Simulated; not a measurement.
# TlNiF₃: magnetic order against temperature

TlNiF₃ (space group Pm3̄m, No. 221), a = 4.087 Å. Classical Heisenberg spins (768 of them), simulated by Monte Carlo with exchange couplings computed with PBE with a Hubbard term (U − J = 6.0 eV on Ni, a chosen value on which the result depends).

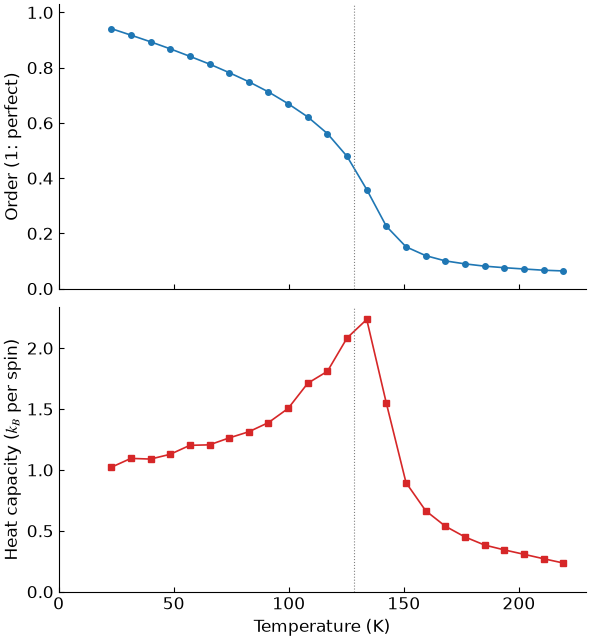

The heat capacity peaks near 129 K, where the antiferromagnetic order breaks down; the grid of temperatures makes this uncertain by some 9 K. Mean-field theory with the same couplings puts the transition at 189 K, about 50 % higher, because it leaves out the fluctuations of neighbouring spins. Couplings and temperature belong to the order that was computed; the real material may order differently. Above the peak a little order remains because the simulated piece of crystal is finite, and the scatter of the points is statistical. Towards low temperature the heat capacity tends to one k_B per spin, not to zero: the spins are classical vectors.

The structure is taken as given: this run doesn't tell whether it is the form that the compound takes at room conditions.

The run (SCF, exchange couplings and bands, from a saved state, PBE+U, spin-polarised, TlNiF3, 10 atoms, k-mesh 4×8×8, cutoff 420 eV) took 4.1 min on 4 threads of Arm Neoverse V1, shared host. The earlier runs whose files it reads are not counted.
